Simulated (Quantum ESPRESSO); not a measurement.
# TiO₂ seen along its three axes

Anatase (TiO₂) in the tetragonal space group I4₁/amd, with a = 3.791 Å and c = 9.504 Å. Cell and atoms were relaxed with vdW-DF in Quantum ESPRESSO.

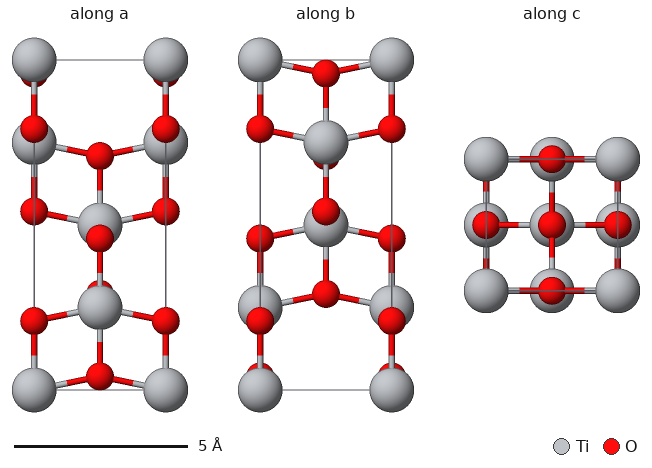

Down c the outline of the cell is a square, 3.79 Å on a side. The other two views show the cell's height c = 9.50 Å.

Atoms that lie behind one another merge in such a view: the 31 balls drawn show at 20 places down a, 20 places down b and 9 places down c.

Cost of the run (Quantum ESPRESSO's pw.x, cell relaxation, vdW-DF-cx, spin-polarised, TiO2, 6 atoms, k-mesh 6×6×6, cutoff 612.3 eV): 4.4 min of wall time on 8 MPI ranks of Arm Neoverse V2, shared host.

[This study's Quantum ESPRESSO runs used version 7.5.]
